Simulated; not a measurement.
## Quasiparticle gap of LaCuSeO (P4/nmm)

Wanted: the fundamental gap of LaCuSeO (P4/nmm) with a many-body correction, and what it costs.

Method: r2SCAN, then G0W0 on it, plane waves, PAW.

**Experimental background.**

- Gap 2.82 eV: experimental gap quoted from literature; bulk crystal (quoted in “Optimizing accuracy and efficacy in data-driven materials discovery for the solar production of hydrogen”, 2021, arxiv:2102.01154).

Report form: the programs' logs are mostly left out.

In doubt: one-shot GW on d or f shells is unsure (step 3), so the values of those runs are not to be relied on.

**1. Starting point**

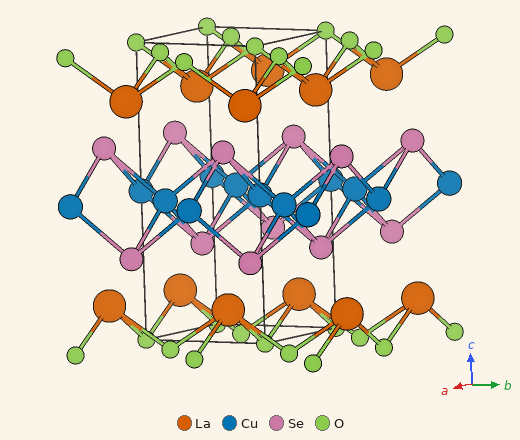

The starting structure, seen slightly off an axis (lanthanum orange, copper blue, selenium pink, oxygen green). 2×2×1 cells are drawn. Some periodic images of atoms are drawn too.

The cell and positions come from the Crystallography Open Database and are kept as given unless a step says otherwise. Spin-orbit coupling is left out unless a step names it.

**2. The r2SCAN band structure**

The cheap functional maps the bands first; the places of the edges decide which points the dearer methods must see.

This step: DFT, r2SCAN, plane waves, PAW; PAW set soft_1.

File input.yaml:

```yaml
crystal:
  lattice:
    - [4.06712, 0.0, 0.0]
    - [0.0, 4.06712, 0.0]
    - [0.0, 0.0, 8.7975]
  atoms:
    - { symbol: La, position: [0.5, 0.0, 0.1398] }
    - { symbol: La, position: [0.0, 0.5, 0.8602] }
    - { symbol: Cu, position: [0.5, 0.5, 0.5] }
    - { symbol: Cu, position: [0.0, 0.0, 0.5] }
    - { symbol: Se, position: [0.5, 0.0, 0.6698] }
    - { symbol: Se, position: [0.0, 0.5, 0.3302] }
    - { symbol: O, position: [0.5, 0.5, 0.0] }
    - { symbol: O, position: [0.0, 0.0, 0.0] }
kpoints:
  mp_grid: { grid: [6, 6, 4] }
  band_path:
    path:
      - [[0.0, 0.0, 0.0], [0.0, 0.5, 0.0], [0.5, 0.5, 0.0], [0.0, 0.0, 0.0], [0.0, 0.0, 0.5], [0.0, 0.5, 0.5], [0.5, 0.5, 0.5], [0.0, 0.0, 0.5]]
      - [[0.0, 0.5, 0.0], [0.0, 0.5, 0.5]]
      - [[0.5, 0.5, 0.0], [0.5, 0.5, 0.5]]
    npoints: 10
hamiltonian:
  xc: r2scan
  pseudopotentials: { kind: paw, paw: { folder: soft_1 } }
scf:
  occupations: { method: fermi_dirac, width: 0.02 }
  n_extra_bands: 6
output:
  eigenvalues: true
  forces: true
  stress: true
  write_density: true
  write_potential: true
  elf: true
  volumetric_format: npy
```

The run is started by

```sh
> dft run input.yaml --threads 2 --pin off --max-ram 92160MiB --backend cuda --events-out ev --progress --plain --runs-dir out --devices 1 --max-vram 13GiB
```

The job ended after 46 s (1 × NVIDIA H100 80GB HBM3 (shared by 6 runs) with 2 threads of AMD EPYC 7R13 (Zen 3), shared host; peak memory 1.3 GiB).

This step gave:

```
pressure             : -0.4563 GPa
filled bands         : 52
gap                  : 1.889 eV
valence top at       : Γ
conduction bottom at : Γ
least direct gap     : 1.889 eV
```

The gap is direct, at Γ.

Electronic bands along the path, in eV, zero at the top of the highest nominally filled band:

```
    point  band 49  band 50  band 51  band 52  band 53  band 54  band 55  band 56
        Γ    -1.30    -0.53     0.00     0.00     1.89     2.04     2.44     2.55
        X    -0.84    -0.84    -0.69    -0.69     2.43     2.43     2.78     2.78
        M    -1.83    -1.83    -1.16    -1.16     2.69     2.69     3.11     3.11
        Γ    -1.30    -0.53     0.00     0.00     1.89     2.04     2.44     2.55
        Z    -1.30    -0.96    -0.10    -0.10     1.98     2.36     2.52     2.57
        R    -0.76    -0.76    -0.65    -0.65     2.47     2.47     2.83     2.83
        A    -1.83    -1.83    -1.17    -1.17     2.91     2.91     3.26     3.26
        Z    -1.30    -0.96    -0.10    -0.10     1.98     2.36     2.52     2.57
jump to X    -0.84    -0.84    -0.69    -0.69     2.43     2.43     2.78     2.78
        R    -0.76    -0.76    -0.65    -0.65     2.47     2.47     2.83     2.83
jump to M    -1.83    -1.83    -1.16    -1.16     2.69     2.69     3.11     3.11
        A    -1.83    -1.83    -1.17    -1.17     2.91     2.91     3.26     3.26
```

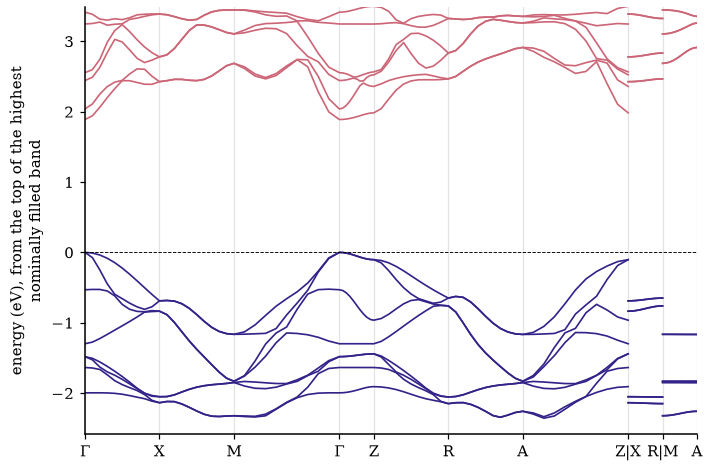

Electronic bands along the path; lines of filled and empty bands in two colours.

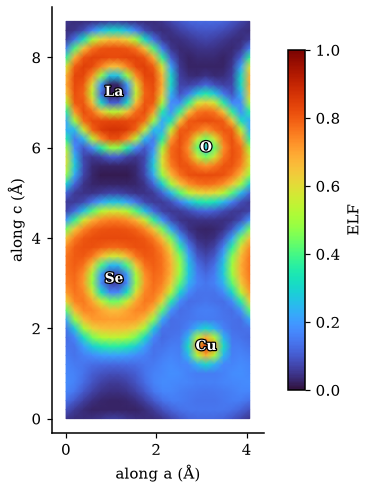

ELF in the ac plane at fractional y = 0.000, with atoms of La and Cu and Se and O within 0.2 Å of it. It is the smooth field of the valence electrons, not physical close to the nuclei. The map starts off the cell's origin, so that atoms lie inside it.

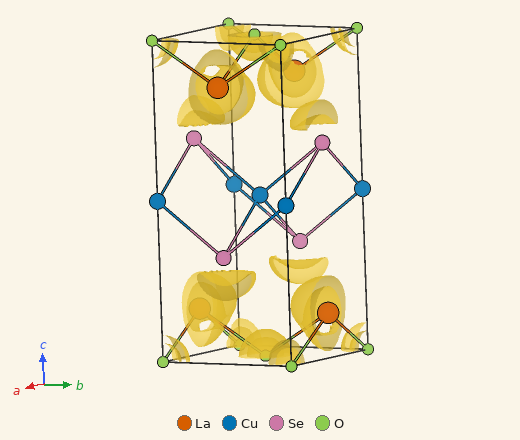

Surface of ELF = 0.8.

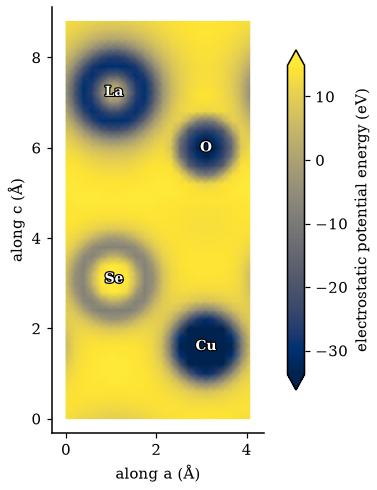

Electrostatic potential energy in the ac plane at fractional y = 0.000, with atoms of La and Cu and Se and O within 0.2 Å of it. With pseudopotentials it is smooth inside the atoms' cores, unlike the true potential. The map starts off the cell's origin, so that atoms lie inside it.

**3. The quasiparticle correction**

G0W0 replaces the xc potential by the self-energy, built once from these orbitals. Only a window of levels is corrected, while the sums run over the empty bands that the input names. This step takes PAW set soft_1 files.

This step: G0W0 on r2SCAN, plane waves, PAW; PAW set soft_1.

input.yaml, the sections that differ from step 2:

```yaml
kpoints:
  mp_grid: { grid: [4, 4, 2] }
scf:
  occupations: { method: fixed }
gw:
  n_empty_bands: 934
  ecut_chi: 200.0
  qp_bands: [v2, c2]
  qp_kpoints: band_edges
  screening: { model: contour_deformation }
# crystal, hamiltonian: as in step 2
# output: removed
```

It took 2.9 min on 1 × NVIDIA H100 80GB HBM3 (shared by 6 runs) with 2 threads; peak memory 3.9 GiB.

Numbers from this step:

* bands summed: 986
* RPA ε∞ on this mesh (eigenvalues): 5.999, 7.576, 7.576
* plane waves in the screening matrix: 945
* q-points in the mesh: 32
* G0W0 gap on the mesh: 2.360 eV
* k of the valence top: 0, 0, 0
* k of the conduction bottom: 0, 0, 0
* starting gap on the mesh: 1.890 eV
* Z at the valence top: 0.7334
* Z at the conduction bottom: 0.7997
* least direct G0W0 gap on the computed points: 2.360 eV

The gap on the mesh goes from 1.89 eV to 2.36 eV, a correction of +0.47 eV, though a band edge has moved to another state.

Limits: finite bands, cutoff and mesh; f levels unsure; d shell near the gap, gap tends to lie low; no spin-orbit coupling; coarse k mesh. v1 is the top filled band, c1 the lowest empty one. The levels before and after the correction (eV, zero at the valence-band top of each column):

```
           conduction bottom  valence top
Kohn-Sham               1.89         0.00
     G0W0               2.36         0.00
```

```
             level  occupation  energy (eV)
Kohn-Sham  Γ v2-v1           2        0.000
Kohn-Sham     Γ c1           0        1.890
Kohn-Sham     Γ c2           0        2.039
     G0W0  Γ v2-v1           2        0.000
     G0W0     Γ c1           0        2.981
     G0W0     Γ c2           0        2.360
```

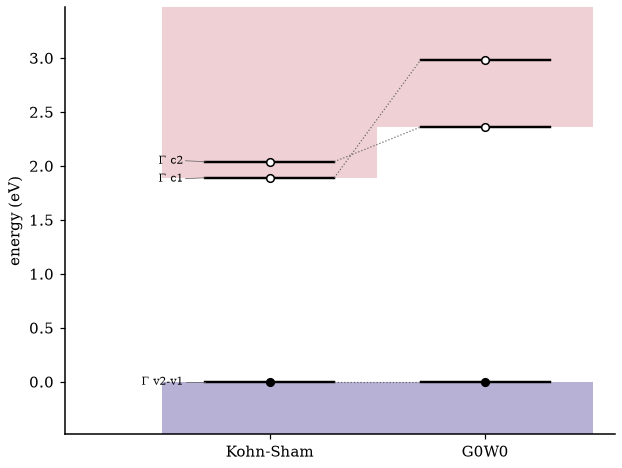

Levels before and after the correction. Shaded: valence and conduction bands. Filled marks are occupied levels, open marks empty ones.

Mean over the mesh in bins of 0.25 1/Å. Static inverse dielectric function, diagonal against length of q+G:

```
length of q+G (Å⁻¹)  static inverse dielectric function, diagonal
               0.36                                         0.193
               0.79                                         0.272
               1.24                                         0.392
               1.75                                         0.529
               2.49                                         0.696
               3.00                                         0.777
               3.51                                         0.839
               4.00                                         0.883
               4.49                                         0.915
               5.01                                         0.939
               5.75                                         0.963
               6.25                                         0.974
               6.75                                         0.982
               7.18                                         0.987
```

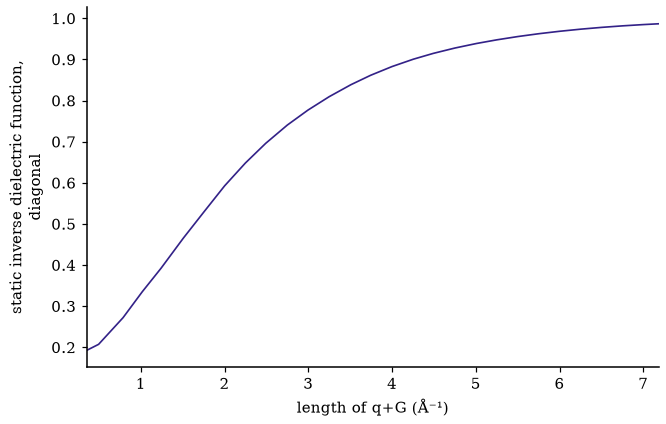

Static inverse dielectric function, diagonal against length of q+G.

The parts of the quasiparticle energy at the two band edges (eV; QP = start + Σx + Σc − Vxc):

```
 run               edge  start      Σx     Σc     Vxc     Z     QP
G0W0        valence top  11.61  -32.42   4.50  -27.70  0.73  11.39
G0W0  conduction bottom  13.65   -9.05  -4.32  -13.47  0.80  13.75
```

 Where G0W0 reorders the edges (G0W0), the two states listed lie further apart at the start than the starting gap.

**4. Spin-orbit coupling**

The many-body steps leave out spin-orbit coupling, so its effect is taken from a two-component run, with twice the bands.

This step: DFT, r2SCAN with spin-orbit coupling, plane waves, PAW; PAW set soft_1.

Edit input.yaml of step 3 so:

```diff
@@ -15,13 +15,24 @@
 kpoints:
-  mp_grid: { grid: [4, 4, 2] }
+  mp_grid: { grid: [6, 6, 4] }
+  band_path:
+    path:
+      - [0.0, 0.0, 0.0]
+      - [0.0, 0.5, 0.0]
+      - [0.5, 0.5, 0.0]
+      - [0.0, 0.0, 0.5]
+      - [0.0, 0.5, 0.5]
+      - [0.5, 0.5, 0.5]
+    npoints: 1
 hamiltonian:
   xc: r2scan
-  pseudopotentials: { kind: paw, paw: { folder: soft_1 } }
+  pseudopotentials: { kind: paw_fr, paw: { folder: soft_1 } }
 scf:
   occupations: { method: fixed }
-gw:
-  n_empty_bands: 934
-  ecut_chi: 200.0
-  qp_bands: [v2, c2]
-  qp_kpoints: band_edges
-  screening: { model: contour_deformation }
+  n_extra_bands: 12
+magnetization:
+  noncollinear: true
+  spin_orbit: true
+output:
+  eigenvalues: true
+  forces: true
+  stress: true
```

Elapsed: 19 s, on 1 × NVIDIA H100 80GB HBM3 (shared by 6 runs) with 2 threads; peak memory 1.4 GiB; 15 s of CPU time.

Numbers from this step:

* pressure: -0.4567 GPa
* gap: 1.835 eV
* valence top at: Γ
* conduction bottom at: Γ
* least direct gap: 1.835 eV

The gap stands −0.05 eV against r2SCAN.

With spin-orbit coupling the r2SCAN gap goes from 1.889 eV to 1.835 eV, a change of −0.053 eV, read at the same corners and edge points and on the mesh. G0W0 puts an edge on another state, which the coupling shifts by another amount, so no sum is formed.

**5. Summary of results**

```
r2SCAN gap           : 1.89 eV, direct
G0W0 gap on the mesh : 2.36 eV, from k = Γ to k = Γ
GW settings          : 4×4×2 mesh, 934 empty bands, screening to 200 eV, PAW set soft_1 files
known limits         : not at the basis limit; f levels unsure; d shell near the gap, gap tends to lie low; no spin-orbit coupling; coarse k mesh
```

G0W0 changes the gap by +0.47 eV, from 1.89 eV to 2.36 eV on the mesh. The two states that bound the G0W0 gap shift by −0.22 and +0.10 eV on the run's own scale. G0W0 reorders the edges: its gap runs from Γ to Γ, states that lie 2.04 eV apart in r2SCAN. Like for like they move by +0.32 eV; the correction varies over the zone, so a rigid shift is only rough here. Z is 0.73 and 0.80 at the edges, as usual for well-defined quasiparticles. The GW step took 2.9 min, about 3.8 times the 46 s of the r2SCAN step. Bands and cutoff are finite, so the gap is not at the basis limit. The miss can reach some tenths of an eV and take either sign; the mesh is an error of its own. Against experiment, by G0W0@r2SCAN: the gap of 2.36 eV lies −0.46 eV from the measured 2.82 eV (kind not stated, quoted 2021). The calculation has static nuclei and no excitons; a measured gap holds zero-point and thermal motion, which mostly lowers it. The 4×4×2 mesh is coarse for this cell (its supercell is 16 Å along the shortest edge). The RPA ε∞ on it, from the r2SCAN start, is 6.00 and 7.58; such meshes misread the long-range screening, most where the gap is narrow. Empty 4f levels lie among the conduction bands. Their place in the start is unsure; it enters the screening, and the edge itself where they lie low. A d shell, filled or nearly so, lies near the gap. One-shot GW converges very slowly in bands there, not always from below, and on a semilocal start the gap tends to come out low; starts rich in exact exchange can overshoot instead. The many-body steps are scalar-relativistic: spin-orbit coupling is not in them.

[Paths, hosts, dates, memory and timing lines, banners, echoed tables and standing remarks are left out of the program output.]

[Logs are printed without paths, hosts, clocks, repeated set-up lines and the standing remarks that a program may print on its own settings, such as how far it seeks lower states.]

[Runs of the session that timed out or met a known fault of the program may be left out.]

[Cells called generated may have been cut or substituted from an entry of the Crystallography Open Database or the Materials Project.]

[Hosts, paths, dates, database ids (printed as entryN), source tags and the programs' standing remarks are cut or masked in the printed files.]
